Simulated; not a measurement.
## Bands by layer and vacuum level of monolayer T-MnI2

Aim: the bands that angle-resolved photoemission would see on monolayer T-MnI2, and the vacuum level. Spin–orbit coupling is left out of the bands unless a step names it.

Method: DFT, PBEsol, plane-wave PAW, default files, scalar-relativistic.

The database entry behind the starting cell has ideal inner coordinates that were not refined, so it need not match the best structure at ambient conditions.

## 1. Starting point

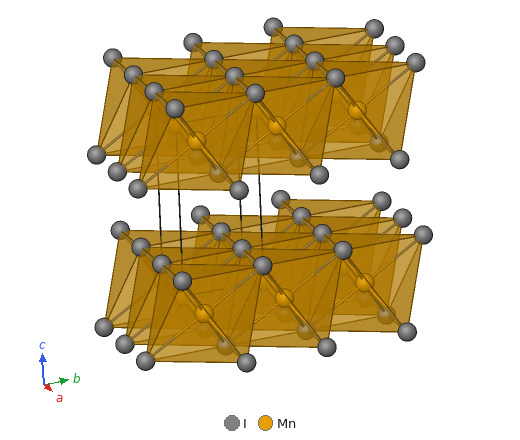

Start, viewed slightly off an axis; iodine grey, manganese orange. 2×2×1 cells are drawn. Some periodic images of atoms are drawn too.

## 2. The crystal that the slab is cut from

The crystal itself, as given and without relaxation, is the reference for what the surface changes.

The input, input.yaml:

```yaml
crystal:
  lattice:
    - [4.16, 0.0, 0.0]
    - [-2.08, 3.6026656797, 0.0]
    - [0.0, 0.0, 6.82]
  atoms:
    - { symbol: I, position: [0.6666666667, 0.3333333333, 0.75] }
    - { symbol: I, position: [0.3333333333, 0.6666666667, 0.25] }
    - { symbol: Mn, position: [0.0, 0.0, 0.0], spin: 4.0 }
magnetization:
  spin_polarized: true
kpoints:
  mp_grid: { grid: [6, 6, 4] }
scf:
  occupations: { method: fermi_dirac, width: 0.02 }
  n_extra_bands: 4
hamiltonian:
  xc: pbesol
  pseudopotentials: { kind: paw }
output:
  forces: true
  stress: true
```

Launch:

```
$ dft run input.yaml --threads 4 --pin off --max-ram 12288MiB --backend cpu --events-out ev --progress --plain --runs-dir out
```

Numbers of over 12 decimals in the logs are rounded to 6 here.

The log of the run:

```text
Warning: the band count 29 (scf.n_extra_bands) hosts the net moment |M| = 4.0000 μB (N_el = 49) but caps the reachable moment at 2·n_bands − N_el = 9.0000 μB, below the 32 bands that the automatic rule leaves for it — a moment growing past the seed, or the majority channel's smearing tail, pins there with fewer empty majority states than that count leaves; raise or omit scf.n_extra_bands unless the cap is intended
scf.n_extra_bands = 4 over 25 filled bands (N_el = 49.0): the run solves 29 bands
Engine: dft, x86_64-unknown-linux-gnu
Pseudopotentials: kind: paw
Pseudopotential: I, paw, valence charge 17, recommended cutoff 420 eV (normal), I.paw
Pseudopotential: Mn, paw, valence charge 15, recommended cutoff 420 eV (normal), Mn.paw
Functional definition: PBEsol
  exchange = pbesol_x
  correlation = pbesol_c
Crystal: 3 atoms, lattice volume = 102.212 Å³
Basis set: ecut = 420 eV, 1973 PW (Γ), exchange–correlation on 60×60×96 points (8 copies of the dense FFT grid, shifted against one another)
Bands: 29, of which v1, the nominal top of the filled ones, is band 25 counted from 1 (24 counted from 0)
Symmetry: 12 space group operations
Space group: P-3m1 (ITA 164), of the structure as read, at distance tolerance 4.7e-5 Å
Magnetic group: BNS 164.85 (UNI 1315), of the structure as read, at distance tolerance 4.7e-5 Å
k-points: 24 of 144
Non-local potential: I, projectors of the file, l = 0: 2, l = 1: 2, l = 2: 2, l = 3: 2
Non-local potential: Mn, projectors of the file, l = 0: 3, l = 1: 2, l = 2: 3, l = 3: 1
PAW form: soft (Blöchl's): semilocal exchange-correlation on the pseudo side does not see the compensation charge
PAW frozen core: I, regenerated for the run's functional, and the local potential with it (the file was generated under x = pbe(κ = 0.804, μ = 0.219515), c = pbe(β = 0.066725))
PAW frozen core: Mn, regenerated for the run's functional, and the local potential with it (the file was generated under x = pbe(κ = 0.804, μ = 0.219515), c = pbe(β = 0.066725))
PAW one-centre angular grid: I, 590 points (default); XC on 64 Gauss nodes
PAW one-centre angular grid: Mn, 590 points (default); XC on 64 Gauss nodes
Initial density: superposition of atomic densities (chi_scale 0.1, normalization cell, long waves kept (reshape's long-wave potential 0.12 eV rms))
Starting moments: Σ|m| = 4 μB on 1 of 3 sites
Initial wavefunctions: pseudopotential atomic-orbital guess
Functional: x = pbesol(κ = 0.804, μ = 0.123457), c = pbesol(β = 0.046)
SCF iter   1: F=—  HF=-18735.170455 eV  |F-HF|=—  |Δ(HF+E_count)|=         —  Δρ=6.26e-2 (↑6.26e-2 ↓3.16e-2)  dr2=1.47e1  dr2_m=3.49e-1  M=4.604 μB ∫|m|=4.604 μB  β_m=0.30  ethr=3.10e-3  ⟨swp⟩=6.9  Hψ=5810  notcnv=0
Mixer restart at iter 1: flushing history
preconditioner: auto → Kerker (q_TF=auto, 2.414 Å⁻¹)  [metal: Δε(μ)=0.007 eV  Ē_g=6.579 eV  σ=0.020 eV  W_gap=0.09  n_scr=22 (ndim 8)  ℏωp=16.8 eV  f_vac=0.076  D(μ)=4.13/eV (n_scr^D=34)]
spin=Collinear: Kerker preconditioning applied to the charge; magnetization (m = ρ↑ − ρ↓) channel mixes plain (no charge-response kernel on spin).
SCF iter   2: F=—  HF=-18734.862933 eV  |F-HF|=—  |Δ(HF+E_count)|=   3.08e-1  Δρ=3.25e-2 (↑3.25e-2 ↓1.64e-2)  dr2=3.65e0  dr2_m=3.48e-1  M=5.000 μB ∫|m|=5.000 μB  β_m=0.40  ethr=3.10e-3  ⟨swp⟩=3.3  Hψ=3343  notcnv=0
preconditioner: auto → Resta (q_TF=auto, 2.414 Å⁻¹)  ε∞=7.0  [insulator: Δε(μ)=0.225 eV  Ē_g=6.885 eV  σ=0.020 eV  W_gap=0.99  n_scr=22 (ndim 8)  ℏωp=16.8 eV  f_vac=0.068  D(μ)=0.01/eV (n_scr^D=0)  ε∞_Penn≈7.0]
spin=Collinear: Resta preconditioning applied to the charge; magnetization (m = ρ↑ − ρ↓) channel mixes plain (no charge-response kernel on spin).
SCF iter   3: F=—  HF=-18734.418092 eV  |F-HF|=—  |Δ(HF+E_count)|=   4.45e-1  Δρ=1.24e-2 (↑1.24e-2 ↓8.90e-3)  dr2=7.24e-1  dr2_m=6.90e-2  M=5.000 μB ∫|m|=5.000 μB  β_m=0.52  ethr=3.10e-3  ⟨swp⟩=3.0  Hψ=2096  notcnv=0  defer=25
SCF iter   4: F=—  HF=-18734.240268 eV  |F-HF|=—  |Δ(HF+E_count)|=   1.78e-1  Δρ=4.26e-3 (↑2.19e-3 ↓4.26e-3)  dr2=3.61e-2  dr2_m=2.05e-3  M=5.000 μB ∫|m|=5.000 μB  β_m=0.75  ethr=1.48e-3  ⟨swp⟩=3.0  Hψ=2178  notcnv=0  defer=27
SCF iter   5: F=—  HF=-18734.273461 eV  |F-HF|=—  |Δ(HF+E_count)|=         —  Δρ=2.57e-3 (↑5.81e-4 ↓2.57e-3)  dr2=1.18e-2  dr2_m=1.25e-3  M=5.000 μB ∫|m|=5.000 μB  β_m=0.75  ethr=7.36e-5  ⟨swp⟩=3.1  Hψ=2210  notcnv=0  defer=39
Mixer restart at iter 5: flushing history
SCF iter   6: F=—  HF=-18734.275312 eV  |F-HF|=—  |Δ(HF+E_count)|=   1.85e-3  Δρ=1.86e-3 (↑1.86e-3 ↓5.25e-4)  dr2=2.21e-3  dr2_m=9.83e-4  M=5.000 μB ∫|m|=5.000 μB  β_m=0.76  ethr=2.40e-5  ⟨swp⟩=3.0  Hψ=2865  notcnv=0  defer=39
SCF iter   7: F=—  HF=-18734.274584 eV  |F-HF|=—  |Δ(HF+E_count)|=   7.27e-4  Δρ=5.02e-4 (↑3.83e-4 ↓5.02e-4)  dr2=9.54e-4  dr2_m=1.01e-5  M=5.000 μB ∫|m|=5.000 μB  β_m=0.73  ethr=4.52e-6  ⟨swp⟩=2.3  Hψ=2856  notcnv=0  defer=39
SCF iter   8: F=—  HF=-18734.274618 eV  |F-HF|=—  |Δ(HF+E_count)|=   3.41e-5  Δρ=1.30e-4 (↑1.00e-4 ↓1.30e-4)  dr2=1.52e-4  dr2_m=9.72e-7  M=5.000 μB ∫|m|=5.000 μB  β_m=0.86  ethr=1.95e-6  ⟨swp⟩=2.0  Hψ=2670  notcnv=0  defer=39
SCF iter   9: F=—  HF=-18734.274731 eV  |F-HF|=—  |Δ(HF+E_count)|=   1.13e-4  Δρ=9.57e-5 (↑5.64e-5 ↓9.57e-5)  dr2=2.90e-5  dr2_m=7.03e-7  M=5.000 μB ∫|m|=5.000 μB  β_m=0.93  ethr=3.10e-7  ⟨swp⟩=2.0  Hψ=1865  notcnv=0  defer=39
SCF iter  10: F=—  HF=-18734.274751 eV  |F-HF|=—  |Δ(HF+E_count)|=   1.96e-5  Δρ=1.97e-5 (↑1.41e-5 ↓1.97e-5)  dr2=1.64e-6  dr2_m=1.66e-8  M=5.000 μB ∫|m|=5.000 μB  β_m=0.97  ethr=5.93e-8  ⟨swp⟩=2.0  Hψ=1827  notcnv=0  defer=39
SCF iter  11: F=—  HF=-18734.274752 eV  |F-HF|=—  |Δ(HF+E_count)|=   1.75e-6  Δρ=4.80e-6 (↑4.80e-6 ↓4.27e-6)  dr2=1.22e-7  dr2_m=1.31e-9  M=5.000 μB ∫|m|=5.000 μB  β_m=0.98  ethr=3.35e-9  ⟨swp⟩=3.0  Hψ=2593  notcnv=0  defer=39
SCF iter  12: F=-18734.274753 eV  HF=-18734.274753 eV  |F-HF|=7.76e-9  |Δ(HF+E_count)|=   2.76e-7  Δρ=1.37e-6 (↑1.32e-6 ↓1.37e-6)  dr2=1.07e-8  dr2_m=2.94e-11  M=5.000 μB ∫|m|=5.000 μB  ethr=2.04e-10  ⟨swp⟩=2.8  Hψ=5074  notcnv=0
SCF 1 converged in 12 iterations: F = -18734.274753 eV  dr2 = 1.07e-8
  greatest PAW one-centre occupation: 1.003 electrons in one spin orbital (limit 2), on the Mn atom at site 2 (counted from 0), in its partial waves of l = 1
SCF converged after 12 iterations
Magnetization: 5.0000 μB (27.0000 up, 22.0000 down)
Absolute magnetization: 5.0004 μB (∫|ρ↑−ρ↓|, with the PAW one-centre terms)
Spin contamination: 0.0112 ħ² per cell (⟨S²⟩ above its minimum at these occupations)
Per-site moments (μB) at R_I (Å): [(0.098428, 1.214990), (0.098428, 1.214990), (4.486166, 1.214990)]
Free energy (F): -18734.274753 eV
Harris-Foulkes:  -18734.274753 eV  (|F-HF|=7.76e-9)
Internal energy: -18734.274753 eV  (E = F + TS)
E sigma→0 (E₀):  -18734.274753 eV
Fermi energy:    6.951105 eV
--- Per-component energies (eV) ---
  E_band       = -1109.588205
  E_kinetic    = 674.947517
  E_local      = -6847.311675  (includes V_loc(G=0)·N_el)
  E_nonlocal   = 77.481788
  E_hartree    = 3262.181863
  E_xc         = -362.169839
  E_vxc        = -395.251653  (∫ρ·V_xc dr)
  E_paw        = -10751.465842  (= ΣΔE_a)
  E_vpaw       = -1143.817306  (= ΣTr[D̂ρ^β])
  E_aug_tail   = -0.000011  (compensation charges beyond the density's cutoff)
  E_ewald      = -4788.932487
  E_core_change = 0.993934  (= ΣΔE_core)
  E_smearing   = -0.000000  (= −TS)
  E_closure    = 0.000000  (closes the sum)
  Σ components = -18734.274753   (vs F -18734.274753, Δ=0.00e0)
--- Forces (eV/Å), atoms counted from 1 ---
  atom   1  I      0.00000000    -0.00000000     0.53275324
  atom   2  I     -0.00000000     0.00000000    -0.53275324
  atom   3  Mn    -0.00000000     0.00000000     0.00000000
  max |Σ_I F_I| component: 4.63e-18 eV/Å
--- Stress (GPa, compression-positive) ---
       -2.495192      -0.000000       0.000000
       -0.000000      -2.495192       0.000000
        0.000000       0.000000      -2.473451
  P = ⅓ Tr σ = -2.4879 GPa (-24.879 kbar)
```

Run time: 1.7 s. Hardware: 4 threads of Intel Xeon 6975P-C (Granite Rapids), shared host; peak memory 0.54 GiB.

Reading the cycles: dr2 is the Hartree energy of the density residual (eV), the measure of convergence; HF is the Harris–Foulkes estimate of the energy, which meets the free energy F at convergence.

This step gave:

| Quantity | Value |
| --- | --- |
| free energy | -18734.2748 eV |
| Fermi energy | 6.951 eV |
| gap by band count | 1.101 eV |
| magnetization | 5.000 μB |
| absolute magnetization | 5.000 μB |
| site moments | 0.09843, 0.09843, 4.486 μB |
| symmetry operations | 12 |
| pressure | -2.488 GPa |

This run is spin-polarised, with a net moment of 5.00 μB a cell.

## 3. Relaxation

System of this step: MnI2. The cell holds 3 atoms: 2 I and 1 Mn. Its edges and angles: a = 4.160 Å, b = 4.160 Å, c = 18.410 Å, α = 90.0°, β = 90.0°, γ = 120.0°. It derives from MnI2. How the cell was made: sheets cut from a layered crystal; 1 sheet. Regions: L1, 1 atom (1 I); L2, 1 atom (1 Mn); L3, 1 atom (1 I). Vacuum lies along c.

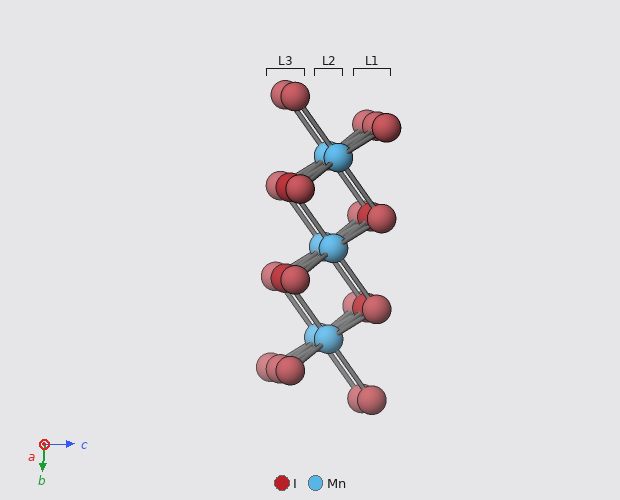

The cell of this step (iodine red, manganese blue). 1×2×1 cells are drawn. Some periodic images of atoms are drawn too.

Levels and vacuum steps follow bond lengths, so the atoms are relaxed first. A dispersion term is on.

The input, input.yaml:

```yaml
crystal:
  lattice:
    - [4.16, 0.0, 0.0]
    - [-2.08, 3.60266568, 0.0]
    - [0.0, 0.0, 18.41]
  atoms:
    - { symbol: I, position: [0.333333333, 0.666666667, 0.59261271] }
    - { symbol: Mn, position: [0.0, 0.0, 0.5], spin: 4.0 }
    - { symbol: I, position: [0.666666667, 0.333333333, 0.40738729] }
magnetization:
  spin_polarized: true
kpoints:
  mp_grid: { grid: [6, 6, 1] }
scf:
  occupations: { method: fermi_dirac, width: 0.02 }
  n_extra_bands: 8
hamiltonian:
  xc: pbesol
  pseudopotentials: { kind: paw }
  dispersion: d3bj
output:
  forces: true
  write_potential: true
  volumetric_format: []
relax:
  f_tol: 0.03
  max_steps: 45
```

The log of the run:

```text
[...]
Crystal: 3 atoms, lattice volume = 275.912 Å³
Basis set: ecut = 420 eV, 5311 PW (Γ), exchange–correlation on 60×60×250 points (8 copies of the dense FFT grid, shifted against one another)
Bands: 33, of which v1, the nominal top of the filled ones, is band 25 counted from 1 (24 counted from 0)
Symmetry: 12 space group operations
[...]
k-points: 7 of 36
[...]
Starting moments: Σ|m| = 4 μB on 1 of 3 sites
[...]
iter 1 solved again at ethr=6.48e-4 eV; its pass at ethr=3.10e-3 eV (dr2=3.17e-1 eV) is discarded
[...]
SCF iter   7: F=-18734.871107 eV  HF=-18734.871105 eV  |F-HF|=1.46e-6  |Δ(HF+E_count)|=   2.64e-5  Δρ=1.43e-5 (↑1.43e-5 ↓1.42e-5)  dr2=1.59e-6  dr2_m=1.81e-7  M=5.000 μB ∫|m|=5.000 μB  ethr=4.32e-8  ⟨swp⟩=8.9  Hψ=3215  notcnv=0
SCF 1 converged in 7 iterations: F = -18734.871107 eV  dr2 = 1.59e-6
[...]
relax step   1: F+E_penalty+E_count = -18734.87110691 eV  Δ(F+E_penalty+E_count) = +0.000e0 eV  max|allowed force component| = 5.562e-1 eV/Å  Δτ_max = 0.0000 Å  (7 SCF iters, dr2 threshold 2.25e-5 eV, accepted)
[...]
Starting moments: Σ|m| = 4 μB on 1 of 3 sites; this step starts from the density that it was given
[...]
SCF iter   6: F=-18734.912486 eV  HF=-18734.912485 eV  |F-HF|=6.97e-7  |Δ(HF+E_count)|=   1.54e-5  Δρ=8.93e-6 (↑8.70e-6 ↓8.93e-6)  dr2=1.07e-6  dr2_m=3.80e-8  M=5.000 μB ∫|m|=5.001 μB  ethr=3.95e-8  ⟨swp⟩=9.0  Hψ=3084  notcnv=0
SCF 2 converged in 6 iterations: F = -18734.912486 eV  dr2 = 1.07e-6
relax step   2: F+E_penalty+E_count = -18734.91248586 eV  Δ(F+E_penalty+E_count) = -4.138e-2 eV  max|allowed force component| = 3.832e-1 eV/Å  Δτ_max = 0.1850 Å  (6 SCF iters, dr2 threshold 1.93e-5 eV, accepted)
SCF iter   1: F=—  HF=-18734.934191 eV  |F-HF|=—  |Δ(HF+E_count)|=         —  Δρ=9.27e-4 (↑8.81e-4 ↓9.27e-4)  dr2=5.37e-3  dr2_m=5.81e-4  M=5.000 μB ∫|m|=5.001 μB  β_m=0.65  ethr=2.01e-4  ⟨swp⟩=5.9  Hψ=1330  notcnv=0  defer=52
[...]
SCF iter   6: F=-18734.937435 eV  HF=-18734.937435 eV  |F-HF|=2.24e-8  |Δ(HF+E_count)|=   2.95e-6  Δρ=5.87e-6 (↑3.58e-6 ↓5.87e-6)  dr2=1.67e-7  dr2_m=1.40e-8  M=5.000 μB ∫|m|=5.001 μB  ethr=1.21e-8  ⟨swp⟩=8.2  Hψ=3057  notcnv=0
SCF 3 converged in 6 iterations: F = -18734.937435 eV  dr2 = 1.67e-7
relax step   3: F+E_penalty+E_count = -18734.93743509 eV  Δ(F+E_penalty+E_count) = -2.495e-2 eV  max|allowed force component| = 6.277e-2 eV/Å  Δτ_max = 0.0804 Å  (6 SCF iters, dr2 threshold 9.18e-6 eV, accepted)
SCF iter   1: F=—  HF=-18734.938289 eV  |F-HF|=—  |Δ(HF+E_count)|=         —  Δρ=1.32e-4 (↑1.22e-4 ↓1.32e-4)  dr2=1.09e-4  dr2_m=9.89e-6  M=5.000 μB ∫|m|=5.001 μB  β_m=0.65  ethr=2.06e-6  ⟨swp⟩=4.8  Hψ=1230  notcnv=0  defer=52
[...]
SCF iter   6: F=-18734.938188 eV  HF=-18734.938188 eV  |F-HF|=1.36e-9  |Δ(HF+E_count)|=   3.07e-8  Δρ=1.15e-6 (↑1.15e-6 ↓7.36e-7)  dr2=2.39e-9  dr2_m=1.23e-9  M=5.000 μB ∫|m|=5.001 μB  ethr=1.50e-10  ⟨swp⟩=6.8  Hψ=2776  notcnv=0
SCF 4 converged in 6 iterations: F = -18734.938188 eV  dr2 = 2.39e-9
relax step   4: F+E_penalty+E_count = -18734.93818802 eV  Δ(F+E_penalty+E_count) = -7.529e-4 eV  max|allowed force component| = 5.264e-3 eV/Å  Δτ_max = 0.0110 Å  (6 SCF iters, accepted)
NSCF: frozen V_eff on 7 k-points
the search or the solves at the SCF's close seem to have found levels that the self-consistency loop had missed (the run counts 1). By its estimate they hold under 1e-12 electrons; where the run keeps them, the occupations were computed again with them
WARN: The output density's exchange-correlation potential varies sharply where the density is thin. Do not read a vacuum level from v_tot or v_xc, or from such a field of the output density. On a cell that repeats whose density bears no net charge and no dipole along the vacuum's axis use v_es (v_loc + v_h of the components); under efield.dipole_correction with no amplitude use v_es + v_field, which holds any externa [...]
SCF converged after 6 iterations
Magnetization: 5.0000 μB (27.0000 up, 22.0000 down)
Absolute magnetization: 5.0006 μB (∫|ρ↑−ρ↓|, with the PAW one-centre terms)
[...]
Per-site moments (μB) at R_I (Å): [(0.103895, 1.188033), (4.429075, 1.188033), (0.103895, 1.188033)]
Free energy (F): -18734.938188 eV
[...]
Internal energy: -18734.938188 eV  (E = F + TS)
E sigma→0 (E₀):  -18734.938188 eV
Fermi energy:    -0.504212 eV
[...]
--- Forces (eV/Å), atoms counted from 1 ---
  atom   1  I     -0.00000000     0.00000000    -0.00526427
  atom   2  Mn     0.00000000    -0.00000000     0.00000000
  atom   3  I     -0.00000000    -0.00000000     0.00526427
  max |Σ_I F_I| component: 6.94e-18 eV/Å
--- Band table (eV; the first three rows and the last of 14) ---
  k-point 0 ↑: bands = [... 21 lower, -3.2748, -2.6151, -2.1367, -2.1367, -1.0404, -1.0404, 2.0727, 2.7381, ... 4 higher]
  k-point 1 ↑: bands = [... 21 lower, -3.4761, -2.6605, -2.4673, -2.3462, -1.7004, -1.1313, 2.7505, 3.4207, ... 4 higher]
  k-point 2 ↑: bands = [... 21 lower, -3.5535, -3.3292, -2.9098, -2.8888, -1.5927, -1.1962, 2.0934, 3.6428, ... 4 higher]
  k-point 6 ↓: bands = [... 21 lower, -3.0008, 0.4679, 0.6937, 0.6937, 1.2269, 1.2269, 3.6533, 5.2333, ... 4 higher]
--- Relaxed structure (4 steps of the walk, 4 accepted, 0 SCFs on fresh bases) ---
  F+E_penalty+E_count = -18734.93818802 eV   max|allowed force component| = 5.264e-3 eV/Å
  atoms:
    - { symbol: I, position: [0.333333, 0.666667, 0.586336] }
    - { symbol: Mn, position: [0, 0, 0.5] }
    - { symbol: I, position: [0.666667, 0.333333, 0.413664] }
```

Run time: 4.6 s. Hardware: 4 threads; peak memory 0.72 GiB; 16 s of CPU time.

Relaxation path:

```tsv
step	energy less that of the first step (eV)	largest force component (eV/Å)
1	0.0000	0.5562
2	-0.0414	0.3831
3	-0.0663	0.0628
4	-0.0671	0.0053
```

Forces are held to the 12 operations that the run works with; a distortion that breaks them can't arise in this run.

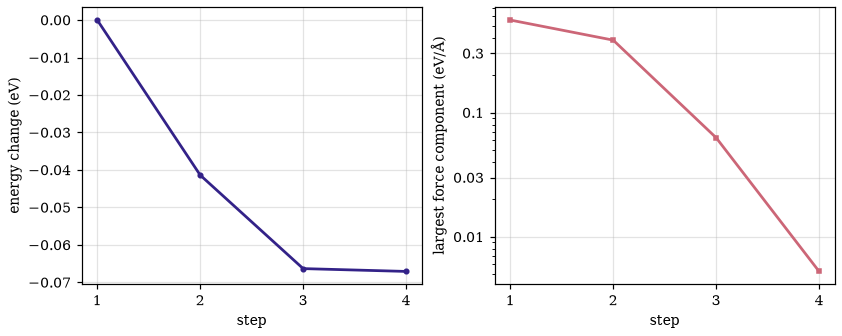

Energy and largest force along the relaxation.

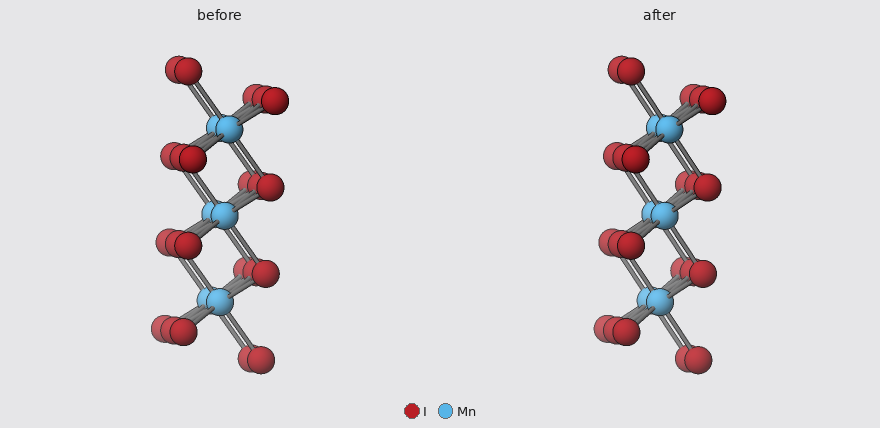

Before and after, at one scale.

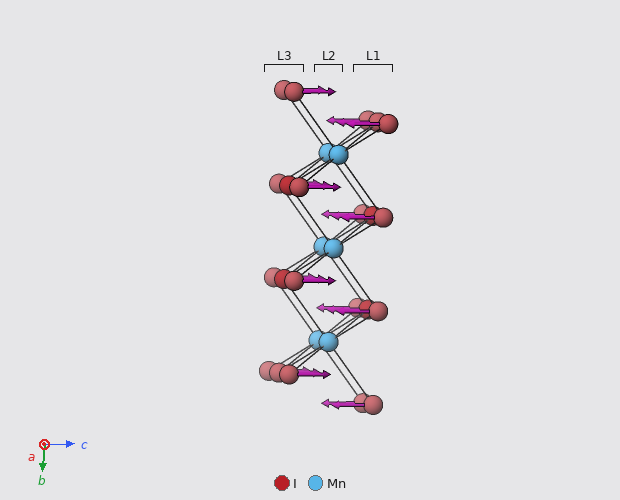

Displacements in the relaxation, exaggerated; the longest in the cell stands for 0.12 Å. 1×2×1 cells are drawn. Some periodic images of atoms are drawn too.

The atoms that moved most (Å):

```tsv
atom	dx	dy	dz	length
I3	0.000	0.000	0.116	0.116
I1	0.000	0.000	-0.116	0.116
```

The relaxed structure:

```xyz
3
Lattice="4.1600 0.0000 0.0000 -2.0800 3.6027 0.0000 0.0000 0.0000 18.4100" Properties=species:S:1:pos:R:3
I     0.0000    2.4018   10.7944
Mn    0.0000    0.0000    9.2050
I     2.0800    1.2009    7.6156
```

Numbers from this step:

| Item | Value |
| --- | --- |
| free energy | -18734.9382 eV |
| Fermi energy | -0.5042 eV |
| absolute magnetization | 5.001 μB |
| site moments | 0.1039, 4.429, 0.1039 μB |
| gap on the k-mesh | 1.081 eV |
| ionisation potential, upper face | 5.464 eV |
| upper vacuum level less the lowest empty level (Kohn–Sham affinity) | 4.383 eV |
| ionisation potential, lower face | 5.464 eV |

The relaxation ends 22 meV an atom lower, with a largest force component of 0.0053 eV/Å.

(Part 1 of 3 ends here.)

[Logs are printed without paths, hosts, clocks, repeated set-up lines and the standing remarks that a program may print on its own settings, such as how far it seeks lower states.]

[Hosts, paths, dates, database ids (printed as entryN), source tags and the programs' standing remarks are cut or masked in the printed files.]

[Maps of the electrostatic potential energy from the program leave out the sawtooth potential of an applied field or a dipole correction, so their vacuum need not be flat; work functions include it.]
